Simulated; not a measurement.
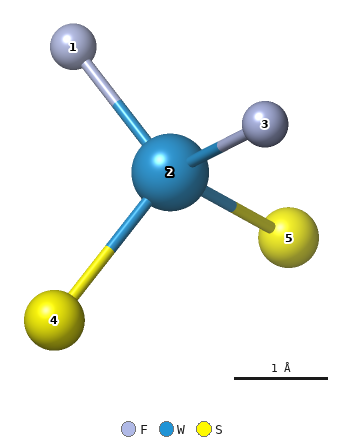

Fig. 1: The structure as given in the input (ball-and-stick view, seen at a tilt; atoms are numbered from 1 in the order of the input). Sticks mark near contacts. Bond lengths as drawn: F–W 1.84 Å and S–W 2.11 Å.

# WS2F2: molecular dynamics (part 1 of 2)

WS2F2, computed with RKS PBE-d3bjatm/def2-SVP.

The geometry comes from this level: PBE0-D4/def2-TZVP. Figures and captions count atoms from 1; the log counts them from 0 in places.

## The input
```yaml
crystal:
  periodic: [false, false, false]
  atoms:
    - {symbol: F, position_ang: [-0.573774, -0.380919, 1.755249]}
    - {symbol: W, position_ang: [0.053658, -0.066770, 0.052383]}
    - {symbol: F, position_ang: [1.651575, -0.911510, -0.301441]}
    - {symbol: S, position_ang: [-1.390116, -0.727415, -1.339409]}
    - {symbol: S, position_ang: [0.308657, 2.012915, -0.208181]}
basis:
  gaussian: {orbitals: def2-SVP}
hamiltonian: {xc: {name: PBE}, dispersion: d3bjatm}
md: {timestep: 1 fs, n_steps: 50, ensemble: nvt_langevin, temperature: 700, initial_velocities: maxwell_boltzmann, friction: 0.01, seed: 636}
```

Run on 4 threads of Arm Neoverse V1, 23 GiB of memory available, shared host.

Run as:
```bash
dft run in.yaml --threads 4 --pin off --events-out ev --progress --plain --max-ram 10444MiB
```

## Log
```
Functional definition: PBE
  name "PBE"
  cite "Perdew, Burke & Ernzerhof, Phys. Rev. Lett. 77, 3865 (1996) doi:10.1103/PhysRevLett.77.3865"
  parent pbe
  parameter kappa = 0.804
  parameter beta = 0.06672455060314922
  exchange = pbe_x(kappa = kappa, mu = beta*pi^2/3)
  correlation = pbe_c(beta = beta)
1013 factors; their error is unknown
mean field evaluation 1: about -28908.3088 eV, gradient 4.6e1 eV
mean field evaluation 2: about -28868.3576 eV, gradient 1.5e2 eV
mean field evaluation 4: about -28910.7186 eV, gradient 2.4e1 eV
mean field evaluation 8: about -28912.1116 eV, gradient 1.8e-1 eV
mean field evaluation 16: about -28912.0364 eV, gradient 6.0e-4 eV
mean field -28912.03637919 eV, -1062.4977396532 hartree, gradient 8.3e-5 eV, S^2 0.000000; 0 other end points of the search recorded, 0 dependent functions left out
the calculation of the forces begins
reference -28912.03643947 eV, -1062.4977418682 hartree; 32, 32 occupied and 64, 64 virtual orbitals, 1013 factors
md step     0: t =     0.00 fs  T =   560.0 K  F+E_penalty+E_count = -28912.19797772 eV  E_kin = 0.361928 eV  (28 SCF iters)
these checks for a lower state are left out or cut short: starts, cluster_reference, orbital_swaps, neighbouring_geometries, increment
1013 factors; their error is unknown
mean field -28912.04184625 eV, -1062.4979405639 hartree, gradient 1.7e-5 eV, S^2 0.000000; 0 other end points of the search recorded, 0 dependent functions left out
the calculation of the forces begins
reference -28912.04190654 eV, -1062.4979427793 hartree; 32, 32 occupied and 64, 64 virtual orbitals, 1013 factors
md step     1: t =     1.00 fs  T =   679.7 K  F+E_penalty+E_count = -28912.20332292 eV  E_kin = 0.439262 eV  (33 SCF iters, 3 dispersion substeps)
[... from here on the SCF iterations and repeated set-up lines of each step are left out, up to the last step ...]
md step     2: t =     2.00 fs  T =   726.0 K  F+E_penalty+E_count = -28912.20770782 eV  E_kin = 0.469221 eV  (33 SCF iters, 3 dispersion substeps)
md step     3: t =     3.00 fs  T =   800.8 K  F+E_penalty+E_count = -28912.21064867 eV  E_kin = 0.517569 eV  (33 SCF iters, 3 dispersion substeps)
md step     4: t =     4.00 fs  T =   821.2 K  F+E_penalty+E_count = -28912.21161151 eV  E_kin = 0.530748 eV  (33 SCF iters, 3 dispersion substeps)
md step     5: t =     5.00 fs  T =   864.7 K  F+E_penalty+E_count = -28912.21122857 eV  E_kin = 0.558877 eV  (33 SCF iters, 3 dispersion substeps)
md step     6: t =     6.00 fs  T =   913.2 K  F+E_penalty+E_count = -28912.20848470 eV  E_kin = 0.590216 eV  (33 SCF iters, 3 dispersion substeps)
md step     7: t =     7.00 fs  T =   959.0 K  F+E_penalty+E_count = -28912.20317093 eV  E_kin = 0.619780 eV  (33 SCF iters, 3 dispersion substeps)
md step     8: t =     8.00 fs  T =   861.0 K  F+E_penalty+E_count = -28912.19739907 eV  E_kin = 0.556477 eV  (33 SCF iters, 3 dispersion substeps)
md step     9: t =     9.00 fs  T =   799.1 K  F+E_penalty+E_count = -28912.19239739 eV  E_kin = 0.516458 eV  (33 SCF iters, 3 dispersion substeps)
md step    10: t =    10.00 fs  T =   837.7 K  F+E_penalty+E_count = -28912.18631692 eV  E_kin = 0.541376 eV  (33 SCF iters, 3 dispersion substeps)
md step    11: t =    11.00 fs  T =   891.6 K  F+E_penalty+E_count = -28912.17749271 eV  E_kin = 0.576272 eV  (33 SCF iters, 3 dispersion substeps)
md step    12: t =    12.00 fs  T =   784.3 K  F+E_penalty+E_count = -28912.16654888 eV  E_kin = 0.506880 eV  (33 SCF iters, 3 dispersion substeps)
md step    13: t =    13.00 fs  T =   783.6 K  F+E_penalty+E_count = -28912.15399882 eV  E_kin = 0.506433 eV  (33 SCF iters, 3 dispersion substeps)
md step    14: t =    14.00 fs  T =   716.1 K  F+E_penalty+E_count = -28912.13952734 eV  E_kin = 0.462825 eV  (33 SCF iters, 3 dispersion substeps)
md step    15: t =    15.00 fs  T =   706.7 K  F+E_penalty+E_count = -28912.12316131 eV  E_kin = 0.456747 eV  (33 SCF iters, 3 dispersion substeps)
md step    16: t =    16.00 fs  T =   767.7 K  F+E_penalty+E_count = -28912.10495490 eV  E_kin = 0.496140 eV  (33 SCF iters, 3 dispersion substeps)
md step    17: t =    17.00 fs  T =   798.3 K  F+E_penalty+E_count = -28912.08588036 eV  E_kin = 0.515916 eV  (30 SCF iters, 3 dispersion substeps)
md step    18: t =    18.00 fs  T =   780.7 K  F+E_penalty+E_count = -28912.06657304 eV  E_kin = 0.504576 eV  (33 SCF iters, 3 dispersion substeps)
md step    19: t =    19.00 fs  T =   707.1 K  F+E_penalty+E_count = -28912.04795114 eV  E_kin = 0.457015 eV  (33 SCF iters, 3 dispersion substeps)
md step    20: t =    20.00 fs  T =   685.3 K  F+E_penalty+E_count = -28912.03087264 eV  E_kin = 0.442915 eV  (33 SCF iters, 3 dispersion substeps)
md step    21: t =    21.00 fs  T =   682.2 K  F+E_penalty+E_count = -28912.01484945 eV  E_kin = 0.440886 eV  (33 SCF iters, 3 dispersion substeps)
md step    22: t =    22.00 fs  T =   622.2 K  F+E_penalty+E_count = -28912.00072101 eV  E_kin = 0.402121 eV  (33 SCF iters, 3 dispersion substeps)
md step    23: t =    23.00 fs  T =   532.7 K  F+E_penalty+E_count = -28911.98720666 eV  E_kin = 0.344315 eV  (33 SCF iters, 3 dispersion substeps)
md step    24: t =    24.00 fs  T =   477.6 K  F+E_penalty+E_count = -28911.97334866 eV  E_kin = 0.308698 eV  (33 SCF iters, 3 dispersion substeps)
md step    25: t =    25.00 fs  T =   403.4 K  F+E_penalty+E_count = -28911.96272970 eV  E_kin = 0.260692 eV  (33 SCF iters, 3 dispersion substeps)
md step    26: t =    26.00 fs  T =   421.8 K  F+E_penalty+E_count = -28911.95549828 eV  E_kin = 0.272600 eV  (33 SCF iters, 3 dispersion substeps)
md step    27: t =    27.00 fs  T =   437.6 K  F+E_penalty+E_count = -28911.94984499 eV  E_kin = 0.282837 eV  (33 SCF iters, 3 dispersion substeps)
md step    28: t =    28.00 fs  T =   525.5 K  F+E_penalty+E_count = -28911.94561841 eV  E_kin = 0.339654 eV  (33 SCF iters, 3 dispersion substeps)
md step    29: t =    29.00 fs  T =   503.6 K  F+E_penalty+E_count = -28911.94145953 eV  E_kin = 0.325467 eV  (33 SCF iters, 3 dispersion substeps)
md step    30: t =    30.00 fs  T =   492.7 K  F+E_penalty+E_count = -28911.93948579 eV  E_kin = 0.318464 eV  (33 SCF iters, 3 dispersion substeps)
md step    31: t =    31.00 fs  T =   577.0 K  F+E_penalty+E_count = -28911.94098416 eV  E_kin = 0.372885 eV  (33 SCF iters, 3 dispersion substeps)
md step    32: t =    32.00 fs  T =   582.5 K  F+E_penalty+E_count = -28911.94444000 eV  E_kin = 0.376438 eV  (33 SCF iters, 3 dispersion substeps)
md step    33: t =    33.00 fs  T =   620.8 K  F+E_penalty+E_count = -28911.94928145 eV  E_kin = 0.401248 eV  (33 SCF iters, 3 dispersion substeps)
md step    34: t =    34.00 fs  T =   608.3 K  F+E_penalty+E_count = -28911.95498496 eV  E_kin = 0.393144 eV  (33 SCF iters, 3 dispersion substeps)
md step    35: t =    35.00 fs  T =   668.9 K  F+E_penalty+E_count = -28911.95960601 eV  E_kin = 0.432321 eV  (33 SCF iters, 3 dispersion substeps)
md step    36: t =    36.00 fs  T =   676.2 K  F+E_penalty+E_count = -28911.96088115 eV  E_kin = 0.437013 eV  (31 SCF iters, 3 dispersion substeps)
md step    37: t =    37.00 fs  T =   664.6 K  F+E_penalty+E_count = -28911.96023273 eV  E_kin = 0.429558 eV  (33 SCF iters, 3 dispersion substeps)
md step    38: t =    38.00 fs  T =   658.9 K  F+E_penalty+E_count = -28911.96055004 eV  E_kin = 0.425815 eV  (33 SCF iters, 3 dispersion substeps)
md step    39: t =    39.00 fs  T =   701.0 K  F+E_penalty+E_count = -28911.96226094 eV  E_kin = 0.453081 eV  (33 SCF iters, 3 dispersion substeps)
md step    40: t =    40.00 fs  T =   781.9 K  F+E_penalty+E_count = -28911.96368031 eV  E_kin = 0.505356 eV  (33 SCF iters, 3 dispersion substeps)
md step    41: t =    41.00 fs  T =   764.9 K  F+E_penalty+E_count = -28911.96436660 eV  E_kin = 0.494367 eV  (33 SCF iters, 3 dispersion substeps)
md step    42: t =    42.00 fs  T =   769.9 K  F+E_penalty+E_count = -28911.96472056 eV  E_kin = 0.497601 eV  (33 SCF iters, 3 dispersion substeps)
md step    43: t =    43.00 fs  T =   768.1 K  F+E_penalty+E_count = -28911.96802077 eV  E_kin = 0.496426 eV  (33 SCF iters, 3 dispersion substeps)
md step    44: t =    44.00 fs  T =   833.6 K  F+E_penalty+E_count = -28911.97600875 eV  E_kin = 0.538770 eV  (33 SCF iters, 3 dispersion substeps)
md step    45: t =    45.00 fs  T =   872.1 K  F+E_penalty+E_count = -28911.98624268 eV  E_kin = 0.563625 eV  (33 SCF iters, 3 dispersion substeps)
md step    46: t =    46.00 fs  T =   795.6 K  F+E_penalty+E_count = -28911.99788342 eV  E_kin = 0.514192 eV  (33 SCF iters, 3 dispersion substeps)
md step    47: t =    47.00 fs  T =   732.7 K  F+E_penalty+E_count = -28912.00854179 eV  E_kin = 0.473564 eV  (33 SCF iters, 3 dispersion substeps)
md step    48: t =    48.00 fs  T =   768.0 K  F+E_penalty+E_count = -28912.01880797 eV  E_kin = 0.496342 eV  (33 SCF iters, 3 dispersion substeps)
md step    49: t =    49.00 fs  T =   728.9 K  F+E_penalty+E_count = -28912.02978896 eV  E_kin = 0.471092 eV  (33 SCF iters, 3 dispersion substeps)
these checks for a lower state are left out or cut short: starts, cluster_reference, orbital_swaps, neighbouring_geometries, increment
1013 factors; their error is unknown
mean field -28911.87807763 eV, -1062.4919221780 hartree, gradient 2.6e-5 eV, S^2 0.000000; 0 other end points of the search recorded, 0 dependent functions left out
the calculation of the forces begins
reference -28911.87813787 eV, -1062.4919243918 hartree; 32, 32 occupied and 64, 64 virtual orbitals, 1013 factors
1013 factors; their error is unknown
mean field evaluation 416: about -28911.9170 eV, gradient 3.8e0 eV
mean field -28911.87807763 eV, -1062.4919221780 hartree, gradient 2.6e-5 eV, S^2 0.000000; 1 other end points of the search recorded, 0 dependent functions left out
the calculation of the forces begins
reference -28911.87813787 eV, -1062.4919243918 hartree; 32, 32 occupied and 64, 64 virtual orbitals, 1013 factors
md step    50: t =    50.00 fs  T =   704.7 K  F+E_penalty+E_count = -28912.04032300 eV  E_kin = 0.455463 eV  (31 SCF iters, 3 dispersion substeps)
```

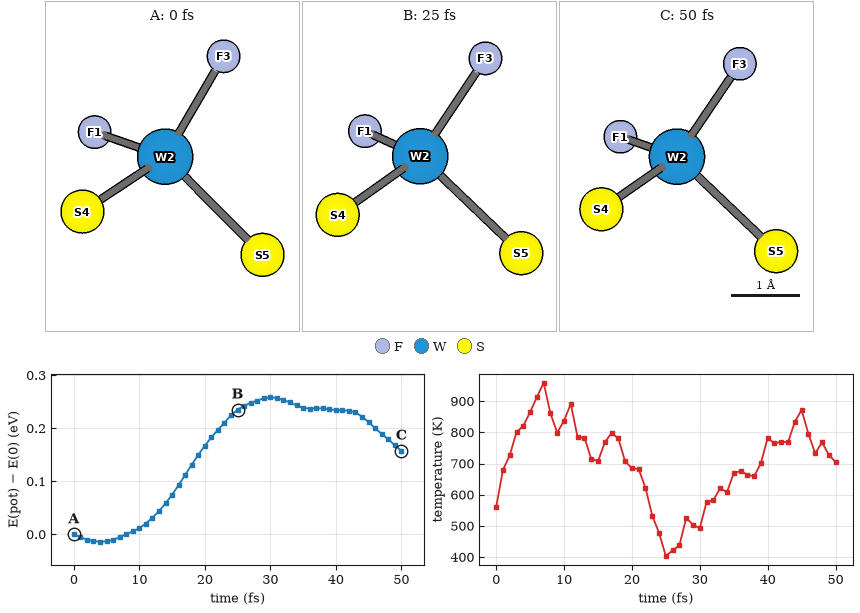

Fig. 2: Frames of the molecular dynamics (ball-and-stick, seen at a tilt) above the curves, on which the letters mark them. The trajectory kept here has 51 frames over 50 fs. The temperature starts at 560 K, ranges from 403 to 959 K and averages 656 K over the second half. The potential energy ends 0.158 eV above its first value. After an unweighted best fit of the last frame on the first, the root-mean-square displacement is 0.13 Å.

```
Total energy: -28912.04038324 eV, -1062.4978867991 hartree
Atom 0 at    -0.487653    -0.128048     1.841947 Å, force    -0.689403    -0.459431     0.908051 eV/Å
Atom 1 at    -0.041216    -0.052177     0.054844 Å, force     0.563656    -0.750040    -0.489696 eV/Å
Atom 2 at     1.373161    -1.057097    -0.574714 Å, force     0.594092    -0.452245     0.076743 eV/Å
Atom 3 at    -1.529071    -0.441609    -1.416364 Å, force    -0.842816     0.038003    -0.074907 eV/Å
Atom 4 at     0.584556     1.927898    -0.164781 Å, force     0.374472     1.623712    -0.420191 eV/Å
Dipole moment:     0.057812    -0.107165     0.160695 e Å
```

## Trajectory as extended XYZ (Å, eV, eV/Å), 51 frames, from step=0 to step=50
```
5
Properties=species:S:1:pos:R:3:forces:R:3 step=0 time_fs=0.0 energy=-28912.19798 temperature=560.0
F    -0.5738   -0.3809    1.7552   -0.3729  -0.0807   0.7561
W     0.0537   -0.0668    0.0524    0.2589  -0.3103   0.3601
F     1.6516   -0.9115   -0.3014    0.7286  -0.3432  -0.2618
S    -1.3901   -0.7274   -1.3394   -0.6975  -0.2622  -0.6870
S     0.3087    2.0129   -0.2082    0.0829   0.9965  -0.1675
5
Properties=species:S:1:pos:R:3:forces:R:3 step=1 time_fs=1.0 energy=-28912.20332 temperature=679.7
F    -0.5649   -0.3735    1.7608   -0.3844  -0.0911   0.7377
W     0.0523   -0.0671    0.0526    0.3113  -0.4665   0.2449
F     1.6517   -0.9168   -0.3056    0.5923  -0.2739  -0.2295
S    -1.3949   -0.7248   -1.3443   -0.6078  -0.2117  -0.5717
S     0.3148    2.0099   -0.2063    0.0886   1.0431  -0.1814
5
Properties=species:S:1:pos:R:3:forces:R:3 step=2 time_fs=2.0 energy=-28912.20771 temperature=726.0
F    -0.5560   -0.3658    1.7665   -0.3971  -0.1035   0.7192
W     0.0506   -0.0678    0.0527    0.3662  -0.5834   0.1263
F     1.6515   -0.9221   -0.3101    0.4592  -0.2084  -0.1976
S    -1.4000   -0.7214   -1.3498   -0.5191  -0.1638  -0.4564
S     0.3214    2.0072   -0.2044    0.0908   1.0591  -0.1914
5
Properties=species:S:1:pos:R:3:forces:R:3 step=3 time_fs=3.0 energy=-28912.21065 temperature=800.8
F    -0.5466   -0.3578    1.7720   -0.4162  -0.1201   0.7146
W     0.0486   -0.0688    0.0529    0.4316  -0.6759  -0.0157
F     1.6512   -0.9276   -0.3146    0.3221  -0.1404  -0.1636
S    -1.4051   -0.7179   -1.3560   -0.4280  -0.1160  -0.3365
S     0.3280    2.0050   -0.2022    0.0905   1.0523  -0.1988
5
Properties=species:S:1:pos:R:3:forces:R:3 step=4 time_fs=4.0 energy=-28912.21161 temperature=821.2
F    -0.5370   -0.3490    1.7776   -0.4387  -0.1397   0.7178
W     0.0463   -0.0699    0.0533    0.5008  -0.7521  -0.1662
F     1.6510   -0.9332   -0.3184    0.1846  -0.0725  -0.1298
S    -1.4107   -0.7146   -1.3620   -0.3352  -0.0685  -0.2152
S     0.3343    2.0031   -0.1994    0.0884   1.0328  -0.2066
5
Properties=species:S:1:pos:R:3:forces:R:3 step=5 time_fs=5.0 energy=-28912.21123 temperature=864.7
F    -0.5279   -0.3402    1.7831   -0.4556  -0.1565   0.7080
W     0.0439   -0.0709    0.0535    0.5614  -0.8235  -0.3116
F     1.6510   -0.9389   -0.3217    0.0423  -0.0024  -0.0957
S    -1.4172   -0.7112   -1.3681   -0.2316  -0.0170  -0.0868
S     0.3411    2.0015   -0.1963    0.0835   0.9993  -0.2139
5
Properties=species:S:1:pos:R:3:forces:R:3 step=6 time_fs=6.0 energy=-28912.20848 temperature=913.2
F    -0.5191   -0.3320    1.7875   -0.4784  -0.1748   0.7174
W     0.0413   -0.0717    0.0536    0.6220  -0.8797  -0.4912
F     1.6511   -0.9444   -0.3248   -0.1023   0.0678  -0.0609
S    -1.4242   -0.7078   -1.3751   -0.1149   0.0401   0.0530
S     0.3490    2.0006   -0.1931    0.0736   0.9466  -0.2183
5
Properties=species:S:1:pos:R:3:forces:R:3 step=7 time_fs=7.0 energy=-28912.20317 temperature=959.0
F    -0.5108   -0.3235    1.7916   -0.5038  -0.1948   0.7369
W     0.0384   -0.0725    0.0538    0.6816  -0.9170  -0.6924
F     1.6510   -0.9496   -0.3281   -0.2464   0.1370  -0.0244
S    -1.4316   -0.7047   -1.3826    0.0093   0.0999   0.2006
S     0.3569    2.0001   -0.1899    0.0594   0.8749  -0.2207
5
Properties=species:S:1:pos:R:3:forces:R:3 step=8 time_fs=8.0 energy=-28912.19740 temperature=861.0
F    -0.5042   -0.3150    1.7968   -0.5077  -0.2053   0.6970
W     0.0356   -0.0733    0.0539    0.7102  -0.9409  -0.8344
F     1.6508   -0.9545   -0.3316   -0.3817   0.2020   0.0104
S    -1.4390   -0.7016   -1.3904    0.1368   0.1592   0.3481
S     0.3650    2.0001   -0.1874    0.0424   0.7850  -0.2212
5
Properties=species:S:1:pos:R:3:forces:R:3 step=9 time_fs=9.0 energy=-28912.19240 temperature=799.1
F    -0.4992   -0.3073    1.8032   -0.4886  -0.2056   0.5921
W     0.0333   -0.0741    0.0538    0.6881  -0.9275  -0.8966
F     1.6498   -0.9590   -0.3347   -0.4818   0.2483   0.0363
S    -1.4460   -0.6982   -1.3980    0.2602   0.2134   0.4865
S     0.3736    2.0008   -0.1855    0.0221   0.6715  -0.2182
5
Properties=species:S:1:pos:R:3:forces:R:3 step=10 time_fs=10.0 energy=-28912.18632 temperature=837.7
F    -0.4942   -0.2999    1.8099   -0.4632  -0.2039   0.4711
W     0.0315   -0.0748    0.0537    0.6275  -0.8881  -0.9360
F     1.6480   -0.9629   -0.3383   -0.5488   0.2768   0.0550
S    -1.4529   -0.6944   -1.4055    0.3843   0.2652   0.6234
S     0.3827    2.0017   -0.1841    0.0002   0.5499  -0.2135
5
Properties=species:S:1:pos:R:3:forces:R:3 step=11 time_fs=11.0 energy=-28912.17749 temperature=891.6
F    -0.4887   -0.2920    1.8166   -0.4380  -0.2040   0.3483
W     0.0298   -0.0756    0.0533    0.5504  -0.8384  -0.9725
F     1.6458   -0.9664   -0.3421   -0.6028   0.2979   0.0702
S    -1.4603   -0.6906   -1.4133    0.5127   0.3168   0.7635
S     0.3917    2.0026   -0.1827   -0.0224   0.4277  -0.2095
5
Properties=species:S:1:pos:R:3:forces:R:3 step=12 time_fs=12.0 energy=-28912.16655 temperature=784.3
F    -0.4837   -0.2837    1.8238   -0.4091  -0.2049   0.2074
W     0.0281   -0.0766    0.0528    0.4641  -0.7703  -0.9778
F     1.6438   -0.9691   -0.3448   -0.6449   0.3112   0.0804
S    -1.4674   -0.6865   -1.4215    0.6349   0.3616   0.8964
S     0.3998    2.0037   -0.1812   -0.0451   0.3025  -0.2063
5
Properties=species:S:1:pos:R:3:forces:R:3 step=13 time_fs=13.0 energy=-28912.15400 temperature=783.6
F    -0.4785   -0.2758    1.8319   -0.3729  -0.2037   0.0388
W     0.0266   -0.0775    0.0524    0.3704  -0.6938  -0.9395
F     1.6423   -0.9707   -0.3467   -0.6787   0.3179   0.0857
S    -1.4744   -0.6814   -1.4292    0.7482   0.3978   1.0177
S     0.4069    2.0048   -0.1795   -0.0670   0.1817  -0.2027
5
Properties=species:S:1:pos:R:3:forces:R:3 step=14 time_fs=14.0 energy=-28912.13953 temperature=716.1
F    -0.4735   -0.2686    1.8399   -0.3375  -0.2024  -0.1259
W     0.0252   -0.0782    0.0520    0.2711  -0.6214  -0.8968
F     1.6408   -0.9712   -0.3492   -0.7030   0.3181   0.0890
S    -1.4815   -0.6758   -1.4365    0.8572   0.4298   1.1325
S     0.4139    2.0058   -0.1781   -0.0878   0.0758  -0.1988
5
Properties=species:S:1:pos:R:3:forces:R:3 step=15 time_fs=15.0 energy=-28912.12316 temperature=706.7
F    -0.4687   -0.2615    1.8471   -0.3100  -0.2039  -0.2649
W     0.0238   -0.0788    0.0517    0.1921  -0.5469  -0.8770
F     1.6394   -0.9716   -0.3520   -0.7316   0.3204   0.0946
S    -1.4883   -0.6698   -1.4436    0.9582   0.4568   1.2406
S     0.4207    2.0068   -0.1771   -0.1087  -0.0265  -0.1933
```

Time and hardware: the run behind this (5 atoms in its input) took 53 s of wall time on 4 threads of Arm Neoverse V1. The machine was shared, so the time is rough. The program was a development build.
